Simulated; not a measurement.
# MgO (Fm-3m): C_O, q = −2

Aim: the structure, spin and electronic states of C_O in MgO (Fm-3m) with charge −2. The model is a cell of 54 host atoms with 1 O taken out and 1 C put in.

Main program and level: unnamed code; plane-wave PAW DFT, r2SCAN; relaxation and single points of a defect supercell at fixed charge in a uniform background.

## Step 1: The structure

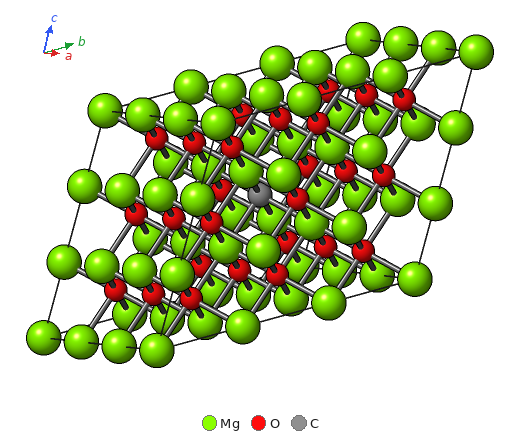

The cell as given, slightly off an axis (magnesium green, oxygen red, carbon grey). Bonds to atoms that aren't drawn are left out. Some periodic images of atoms are drawn too.

The cell holds 54 atoms: 27 Mg, 26 O and 1 C. Cell: a = 8.925 Å, b = 8.925 Å, c = 8.925 Å, α = 60.0°, β = 60.0°, γ = 60.0°. It derives from MgO (space group Fm-3m). Nearest the centre at fractional (0.500, 0.500, 0.500): C28 at 0.00 Å, Mg51 at 2.10 Å, Mg47 at 2.10 Å, Mg35 at 2.10 Å, Mg45 at 2.10 Å, Mg29 at 2.10 Å, Mg33 at 2.10 Å, O30 at 2.98 Å. The cell carries charge −2.

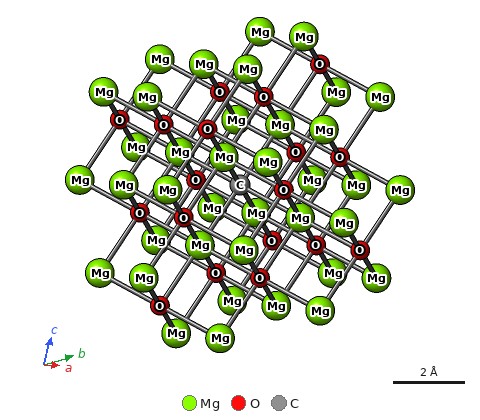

The atoms within 5 Å of the centre.

Structure file:

```xyz
54
Lattice="0.0000 6.3112 6.3112 6.3112 0.0000 6.3112 6.3112 6.3112 0.0000" Properties=species:S:1:pos:R:3 pbc="T T T"
Mg    0.0000    0.0000    0.0000
O     2.1037    2.1037    2.1037
Mg    2.1037    2.1037    0.0000
O     4.2075    4.2075    2.1037
Mg    4.2075    4.2075    0.0000
O     6.3112    6.3112    2.1037
Mg    2.1037    0.0000    2.1037
O     4.2075    2.1037    4.2075
Mg    4.2075    2.1037    2.1037
O     6.3112    4.2075    4.2075
Mg    6.3112    4.2075    2.1037
O     8.4150    6.3112    4.2075
Mg    4.2075    0.0000    4.2075
O     6.3112    2.1037    6.3112
Mg    6.3112    2.1037    4.2075
O     8.4150    4.2075    6.3112
Mg    8.4150    4.2075    4.2075
O    10.5187    6.3112    6.3112
Mg    0.0000    2.1037    2.1037
O     2.1037    4.2075    4.2075
Mg    2.1037    4.2075    2.1037
O     4.2075    6.3112    4.2075
Mg    4.2075    6.3112    2.1037
O     6.3112    8.4150    4.2075
Mg    2.1037    2.1037    4.2075
O     4.2075    4.2075    6.3112
Mg    4.2075    4.2075    4.2075
C     6.3112    6.3112    6.3112
Mg    6.3112    6.3112    4.2075
O     8.4150    8.4150    6.3112
Mg    4.2075    2.1037    6.3112
O     6.3112    4.2075    8.4150
Mg    6.3112    4.2075    6.3112
O     8.4150    6.3112    8.4150
Mg    8.4150    6.3112    6.3112
O    10.5187    8.4150    8.4150
Mg    0.0000    4.2075    4.2075
O     2.1037    6.3112    6.3112
Mg    2.1037    6.3112    4.2075
O     4.2075    8.4150    6.3112
Mg    4.2075    8.4150    4.2075
O     6.3112   10.5187    6.3112
Mg    2.1037    4.2075    6.3112
O     4.2075    6.3112    8.4150
Mg    4.2075    6.3112    6.3112
O     6.3112    8.4150    8.4150
Mg    6.3112    8.4150    6.3112
O     8.4150   10.5187    8.4150
Mg    4.2075    4.2075    8.4150
O     6.3112    6.3112   10.5187
Mg    6.3112    6.3112    8.4150
O     8.4150    8.4150   10.5187
Mg    8.4150    8.4150    8.4150
O    10.5187   10.5187   10.5187
```

Screening for the image-charge correction: ε∞ = 3.24, ε0 = 10.37, from a response run on this crystal (DFPT, PBEsol) at that run's own cell.

The cell's shortest repeat is 8.9 Å.

## Step 2: Relaxing the atoms, r2SCAN

Each atom starts 0.05 Å or so off its site in a random direction: a symmetric start keeps its symmetry, and would miss off-centre moves and Jahn–Teller distortions. Forces are taken at one point at (¼, ¼, ¼). The cell holds 2 electrons more than the neutral one, with a uniform background that keeps it neutral on the whole.

File qm2.relax/input.yaml:

```yaml
crystal:
  lattice:
    - [0.0, 2.10374764, 2.10374764]
    - [2.10374764, 0.0, 2.10374764]
    - [2.10374764, 2.10374764, 0.0]
  atoms:
    - { symbol: Mg, position: [0.0, 0.0, 0.0] }
    - { symbol: O, position: [0.5, 0.5, 0.5] }
  supercell: [3, 3, 3]
  defects: [{ substitution: { at: 27, symbol: C } }]
total_charge: -2
basis:
  ecutwfc: 500
  xc_grid: 2
hamiltonian:
  xc: r2scan
  pseudopotentials: { kind: paw, paw: { folder: soft_1 } }
kpoints:
  mp_grid: { grid: [1, 1, 1], shift: [0.25, 0.25, 0.25] }
scf:
  occupations: { method: fixed }
  max_iter: 80
output:
  forces: true
  charged_corrections: { epsilon: 3.24, static_epsilon: 10.37 }
relax:
  f_tol: 0.02
  max_steps: 80
  random_displacement: { amplitude: 0.05, seed: 6729 }
checkpoint:
  write: "../qm2.relax.run"
  compress: false
  write_wavefunctions: true
  write_every: 100000
```

Started as:

```
$ dft run input.yaml --threads 4 --pin off --max-ram 15073MiB --backend cpu --events-out ev --progress --plain --runs-dir out
```

Numbers of over 12 decimals in the logs are rounded to 6 here.

The program printed:

```text
[... repeated set-up lines and file paths are left out, and long positions are rounded to six places ...]
Engine: dft, aarch64-unknown-linux-gnu
Pseudopotentials: kind: paw
Pseudopotential: Mg, paw, valence charge 10, recommended cutoff 500 eV (meta_gga), soft_1/Mg.paw
Pseudopotential: O, paw, valence charge 6, recommended cutoff 500 eV (meta_gga), soft_1/O.paw
Pseudopotential: C, paw, valence charge 4, recommended cutoff 500 eV (meta_gga), soft_1/C.paw
Functional definition: r2SCAN
  parameter k0 = 0.174
  parameter k1 = 0.065
  parameter a1 = 4.9479
  exchange = r2scan_x(k0 = k0, k1 = k1, a1 = a1)
  correlation = r2scan_c
Crystal: 54 atoms, lattice volume = 502.776 Å³
Basis set: ecut = 500 eV, 12675 PW (Γ), exchange–correlation on 144×144×144 points (8 copies of the dense FFT grid, shifted against one another)
Bands: 270, of which v1, the nominal top of the filled ones, is band 216 counted from 1 (215 counted from 0)
Symmetry: 1 space group operations
k-points: 1
Non-local potential: Mg, projectors of the file, l = 0: 3, l = 1: 2, l = 2: 1
Non-local potential: O, projectors of the file, l = 0: 2, l = 1: 2, l = 2: 1
Non-local potential: C, projectors of the file, l = 0: 2, l = 1: 2, l = 2: 1
PAW form: soft (Blöchl's): semilocal exchange-correlation on the pseudo side does not see the compensation charge
PAW frozen core: Mg, regenerated for the run's functional (the file was generated under x = pbe(κ = 0.804, μ = 0.219515), c = pbe(β = 0.066725))
PAW frozen core: O, regenerated for the run's functional (the file was generated under x = pbe(κ = 0.804, μ = 0.219515), c = pbe(β = 0.066725))
PAW frozen core: C, regenerated for the run's functional (the file was generated under x = pbe(κ = 0.804, μ = 0.219515), c = pbe(β = 0.066725))
PAW one-centre angular grid: Mg, 302 points (default); XC on 224 Gauss nodes
PAW one-centre angular grid: O, 302 points (default); XC on 160 Gauss nodes
PAW one-centre angular grid: C, 302 points (default); XC on 219 of its mesh's 2255 points in the sphere
Initial density: superposition of atomic densities (chi_scale 0.1, normalization cell, long waves kept (reshape's long-wave potential 0.25 eV rms))
Initial wavefunctions: pseudopotential atomic-orbital guess
Functional: x = r2scan, c = r2scan; τ floored in thin density (d = 2e-4 eV/Å³)
SCF iter   1: F=—  HF=-67105.454731 eV  |F-HF|=—  |Δ(HF+E_count)|=         —  Δρ=8.43e-2  dr2=4.87e1  dr2_τ=3.06e0  ethr=3.10e-3  ⟨swp⟩=6.0  Hψ=778  notcnv=0  defer=52
preconditioner: auto → Resta (q_TF=auto, 2.660 Å⁻¹)  ε∞=3.0  [insulator: Δε(μ)=5.361 eV  Ē_g=17.048 eV  n_scr=168 (ndim 8)  ℏωp=24.3 eV  f_vac=0.000  ε∞_Penn≈3.0]
SCF iter   2: F=—  HF=-67103.327362 eV  |F-HF|=—  |Δ(HF+E_count)|=    2.13e0  Δρ=3.85e-2  dr2=9.61e0  dr2_τ=6.05e-1  ethr=3.10e-3  ⟨swp⟩=3.0  Hψ=490  notcnv=0  defer=52
SCF iter   3: F=—  HF=-67104.814202 eV  |F-HF|=—  |Δ(HF+E_count)|=    1.49e0  Δρ=1.52e-2  dr2=8.28e-1  dr2_τ=9.72e-2  ethr=2.22e-3  ⟨swp⟩=3.0  Hψ=458  notcnv=0  defer=52
SCF iter   4: F=—  HF=-67105.115280 eV  |F-HF|=—  |Δ(HF+E_count)|=   3.01e-1  Δρ=5.40e-3  dr2=1.37e-1  dr2_τ=1.64e-2  ethr=1.92e-4  ⟨swp⟩=3.0  Hψ=373  notcnv=0  defer=52
SCF iter   5: F=—  HF=-67105.101373 eV  |F-HF|=—  |Δ(HF+E_count)|=   1.39e-2  Δρ=1.17e-3  dr2=5.08e-3  dr2_τ=4.94e-4  ethr=3.18e-5  ⟨swp⟩=2.0  Hψ=393  notcnv=0  defer=52
SCF iter   6: F=—  HF=-67105.105189 eV  |F-HF|=—  |Δ(HF+E_count)|=   3.82e-3  Δρ=3.86e-4  dr2=5.74e-4  dr2_τ=5.97e-5  ethr=1.18e-6  ⟨swp⟩=2.0  Hψ=351  notcnv=0  defer=52
SCF iter   7: F=—  HF=-67105.105190 eV  |F-HF|=—  |Δ(HF+E_count)|=   1.06e-6  Δρ=1.18e-4  dr2=4.39e-5  dr2_τ=6.29e-6  ethr=1.33e-7  ⟨swp⟩=2.0  Hψ=333  notcnv=0  defer=52
SCF iter   8: F=-67105.105206 eV  HF=-67105.105205 eV  |F-HF|=5.39e-7  |Δ(HF+E_count)|=   1.55e-5  Δρ=2.74e-5  dr2=2.91e-6  dr2_τ=2.90e-7  ethr=2.31e-9  ⟨swp⟩=4.0  Hψ=832  notcnv=0
SCF 1 converged in 8 iterations: F = -67105.105206 eV  dr2 = 2.91e-6
  greatest PAW one-centre occupation: 1.000 electrons in one spin orbital (limit 2), on the Mg atom at site 26 (counted from 0), in its partial waves of l = 0
relax step   1: F+E_penalty+E_count = -67105.10520597 eV  Δ(F+E_penalty+E_count) = +0.000e0 eV  max|allowed force component| = 2.292e0 eV/Å  Δτ_max = 0.0000 Å  (8 SCF iters, dr2 threshold 1.00e-5 eV, accepted)
[... the SCF cycles and remarks between the steps are left out from here to the last step ...]
relax step   2: F+E_penalty+E_count = -67106.86333047 eV  Δ(F+E_penalty+E_count) = -1.758e0 eV  max|allowed force component| = 8.694e-1 eV/Å  Δτ_max = 0.0866 Å  (6 SCF iters, dr2 threshold 1.00e-4 eV, accepted)
relax step   3: F+E_penalty+E_count = -67107.35335985 eV  Δ(F+E_penalty+E_count) = -4.900e-1 eV  max|allowed force component| = 8.387e-2 eV/Å  Δτ_max = 0.0575 Å  (6 SCF iters, dr2 threshold 4.72e-5 eV, accepted)
relax step   4: F+E_penalty+E_count = -67107.35540766 eV  Δ(F+E_penalty+E_count) = -2.048e-3 eV  max|allowed force component| = 1.008e-2 eV/Å  Δτ_max = 0.0058 Å  (5 SCF iters, dr2 threshold 4.40e-7 eV, accepted)
iter 1 solved again at ethr=4.54e-11 eV; its pass at ethr=3.10e-3 eV (dr2=1.96e-7 eV) is discarded
SCF iter   1: F=—  HF=-67107.355408 eV  |F-HF|=—  |Δ(HF+E_count)|=         —  Δρ=8.23e-6  dr2=1.96e-7  dr2_τ=2.63e-8  ethr=4.54e-11  ⟨swp⟩=1.0  Hψ=656  notcnv=0  defer=46
SCF iter   2: F=-67107.355408 eV  HF=-67107.355408 eV  |F-HF|=4.38e-8  |Δ(HF+E_count)|=   5.79e-8  Δρ=4.43e-6  dr2=5.81e-8  dr2_τ=5.92e-9  ethr=2.31e-11  ⟨swp⟩=2.0  Hψ=794  notcnv=0
SCF 5 converged in 2 iterations: F = -67107.355408 eV  dr2 = 5.81e-8
relax step   5: F+E_penalty+E_count = -67107.35540771 eV  Δ(F+E_penalty+E_count) = -4.478e-8 eV  max|allowed force component| = 1.005e-2 eV/Å  Δτ_max = 0.0000 Å  (2 SCF iters, accepted)
NSCF: frozen V_eff on 1 k-points
the band table was solved once a step of the walk had ended and its energy, with any forces and stress, was formed, with the checks that follow a solve (1122 applications of the Hamiltonian). They found nothing against the state; [...]
iter 1 solved again at ethr=1.34e-11 eV; its pass at ethr=3.10e-3 eV (dr2=5.81e-8 eV) is discarded
SCF iter   1: F=—  HF=-67107.355408 eV  |F-HF|=—  |Δ(HF+E_count)|=         —  Δρ=4.43e-6  dr2=5.81e-8  dr2_τ=5.93e-9  ethr=1.34e-11  ⟨swp⟩=1.0  Hψ=751  notcnv=0
SCF iter   2: F=-67107.355408 eV  HF=-67107.355408 eV  |F-HF|=1.79e-8  |Δ(HF+E_count)|=   3.05e-8  Δρ=2.71e-6  dr2=2.37e-8  dr2_τ=1.81e-9  ethr=1.34e-11  ⟨swp⟩=3.0  Hψ=548  notcnv=0
SCF 6 converged in 2 iterations: F = -67107.355408 eV  dr2 = 2.37e-8
NSCF: frozen V_eff on 1 k-points
the band table was solved once a step of the walk had ended and its energy, with any forces and stress, was formed, with the checks that follow a solve (779 applications of the Hamiltonian). They found nothing against the state; [...]
SCF converged after 2 iterations
Free energy (F): -67107.355408 eV
Harris-Foulkes:  -67107.355408 eV  (|F-HF|=1.79e-8)
Internal energy: -67107.355408 eV  (E = F + TS)
E sigma→0 (E₀):  -67107.355408 eV
Fermi energy:    11.201495 eV
--- Per-component energies (eV) ---
  E_band       = -8405.319761
  E_kinetic    = 6558.335671
  E_local      = -45619.497992  (includes V_loc(G=0)·N_el)
  E_nonlocal   = 6637.622152
  E_hartree    = 15172.494055
  E_xc         = -2661.646118
  E_vxc        = -3829.809797  (∫ρ·V_xc dr)
  E_paw        = -12603.639563  (= ΣΔE_a)
  E_vpaw       = -2739.784053  (= ΣTr[D̂ρ^β])
  E_aug_tail   = 0.007505  (compensation charges beyond the density's cutoff)
  E_vtau       = 242.819035  (kinetic-family band-sum trace: ∫τ·v_τ [+ j·A + Jᵃ·Aᵃ] dr)
  E_ewald      = -34589.468256
  E_core_change = -1.562861  (= ΣΔE_core)
  E_smearing   = -0.000000  (= −TS)
  E_closure    = 0.000000  (closes the sum)
  E_deformation_potential = -36.770414  (in the stress; not in F)
  Σ components = -67107.355408   (vs F -67107.355408, Δ=0.00e0)
--- Forces (eV/Å), atoms counted from 1 ---
  atom   1  Mg    -0.00117051    -0.00071394    -0.00128401
  atom   2  O     -0.00251621    -0.00182285    -0.00430335
  [... 9 atoms left out ...]
  atom  12  O     -0.00148387    -0.00342187    -0.00253505
  [... 15 atoms left out ...]
  atom  28  C      0.00083287     0.00331087    -0.00024819
  atom  29  Mg    -0.00088418     0.00592330    -0.00644704
  atom  30  O      0.00301055     0.00525110     0.00324584
  [... 1 atom left out ...]
  atom  32  O      0.00059085    -0.00625091     0.00519396
  atom  33  Mg    -0.00180401    -0.00510730    -0.00133654
  [... 1 atom left out ...]
  atom  35  Mg     0.01012596     0.00012774     0.00281447
  [... 9 atoms left out ...]
  atom  45  Mg    -0.00579793    -0.00164865    -0.00611383
  [... 1 atom left out ...]
  atom  47  Mg     0.00454575     0.00832789    -0.00113466
  [... 3 atoms left out ...]
  atom  51  Mg     0.00108340    -0.00250993     0.00907638
  [... 3 atoms left out ...]
  max |Σ_I F_I| component: 7.56e-3 eV/Å
--- Charged-cell corrections in eV (Makov–Payne, q = -2.000 e, ε = 10.370) ---
  F (periodic)     = -67107.355408  (uncorrected; the corrections below are reported, never added to it)
  E_corr1          = +1.008752  (monopole, q²α_M/2εL)
  F Makov-Payne    = -67106.346656  (F + E_corr1; no measured alignment; for a localised charge, not one spread in a band: unchecked)
  no potential alignment in this run, which stands beside a crystal: run the host's input off dft write-host-input, and read the two finished runs by dft place-levels (neither reads a slab, a wire or a sheet, whose cell leaves a vacuum)
--- Band table (eV) ---
  k-point 0: bands = ["-67.6412", "-67.5158", "-67.5141", "-67.5139", [... 262 left out ...] "21.2549", "21.2862", "21.3766", "21.4318"]
--- Relaxed structure (5 steps of the walk, 5 accepted, 0 SCFs on fresh bases) ---
  F+E_penalty+E_count = -67107.35540771 eV   max|allowed force component| = 1.005e-2 eV/Å
  atoms:
    - { symbol: Mg, position: [-0.000214, -0.000106, 0.000316] }
    - { symbol: O, position: [0.166503, 0.166573, 0.166972] }
    [... 9 atoms left out ...]
    - { symbol: O, position: [0.157165, 0.499919, 0.842927] }
    [... 15 atoms left out ...]
    - { symbol: C, position: [0.499774, 0.499900, 0.500236] }
    - { symbol: Mg, position: [0.337720, 0.337967, 0.662459] }
    - { symbol: O, position: [0.499725, 0.499841, 0.842809] }
    [... 1 atom left out ...]
    - { symbol: O, position: [0.499798, 0.842455, 0.157704] }
    - { symbol: Mg, position: [0.337773, 0.662195, 0.338249] }
    [... 1 atom left out ...]
    - { symbol: Mg, position: [0.337533, 0.661826, 0.662293] }
    [... 9 atoms left out ...]
    - { symbol: Mg, position: [0.662133, 0.337926, 0.338212] }
    [... 1 atom left out ...]
    - { symbol: Mg, position: [0.661806, 0.337633, 0.662212] }
    [... 3 atoms left out ...]
    - { symbol: Mg, position: [0.661823, 0.661843, 0.338059] }
    [... 3 atoms left out ...]
```

Elapsed: 65 s, on 4 threads of Arm Neoverse V1, shared host; peak memory 1.5 GiB.

Relaxation path:

| step | energy less that of the first step (eV) | largest force component (eV/Å) |
| --- | --- | --- |
| 1 | 0.0000 | 2.2923 |
| 2 | -1.7581 | 0.8694 |
| 3 | -2.2482 | 0.0839 |
| 4 | -2.2502 | 0.0101 |
| 5 | -2.2502 | 0.0100 |

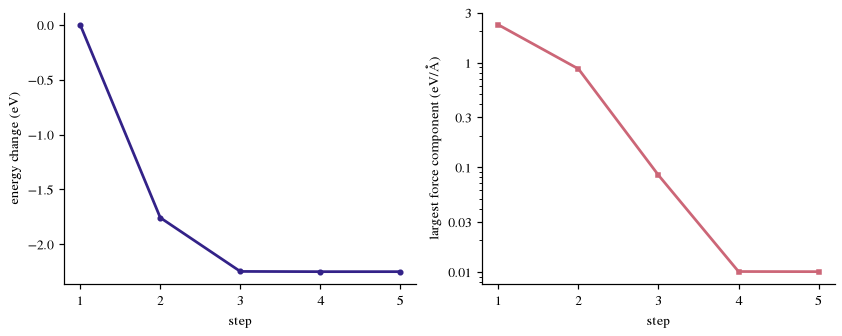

Energy and largest force along the relaxation.

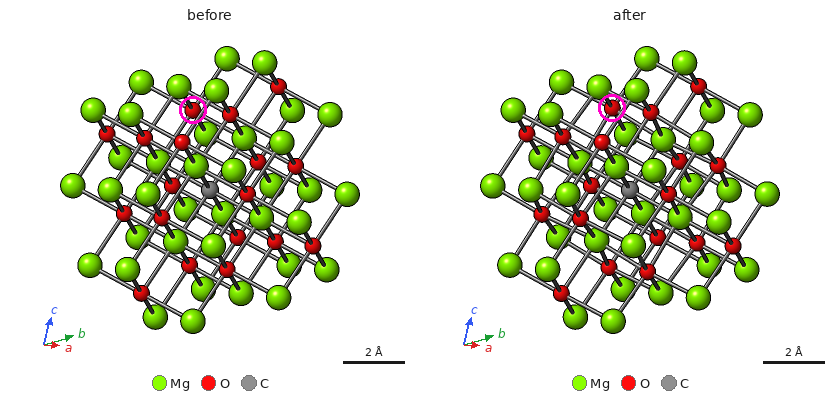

Before and after: the atoms that start within 5 Å of the centre. O12, which moves most, is ringed if it is among them.

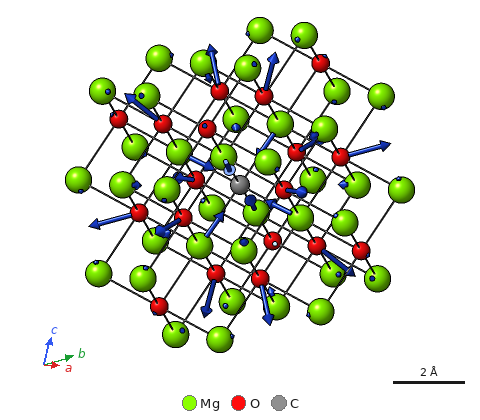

Displacements in the relaxation from the typed sites near the centre, exaggerated, the mean shift taken out; the longest in the cell stands for 0.08 Å.

The atoms that moved most (Å, from the sites as typed, ahead of the random displacement, the mean shift of all atoms taken out):

```csv
atom,dx,dy,dz,length
O12,0.059,0.000,-0.058,0.083
O16,0.059,-0.058,0.000,0.083
O44,-0.059,0.000,0.058,0.083
O40,-0.058,0.059,0.000,0.083
O24,0.000,0.058,-0.058,0.083
O32,0.000,-0.058,0.058,0.082
O26,-0.058,-0.058,0.000,0.082
O22,-0.058,0.000,-0.058,0.082
```

The largest force component ends at 0.0101 eV/Å, within the tolerance of 0.02 eV/Å. The energy fell by 2.25 eV, counted from the randomly displaced start.

Neighbours of C28 at the end:

```csv
atom,distance (Å)
Mg35,2.045
Mg29,2.045
Mg33,2.045
Mg51,2.045
Mg45,2.045
Mg47,2.045
O26,3.056
O10,3.057
O22,3.057
O34,3.057
O30,3.057
O46,3.057
O32,3.057
O44,3.058
O16,3.058
O40,3.058
```

[end of part 1 of 2]

[Logs are printed without paths, hosts, clocks, repeated set-up lines and the standing remarks that a program may print on its own settings, such as how far it seeks lower states.]

[Hosts, paths, dates, database ids (printed as entryN), source tags and the programs' standing remarks are cut or masked in the printed files.]

[A defect's name tells the site on which it was built; relaxed atoms can leave that site.]

[For some hosts the program warned that the k-mesh of the response run may be too coarse for force constants and the static dielectric constant; such warnings are not shown here.]
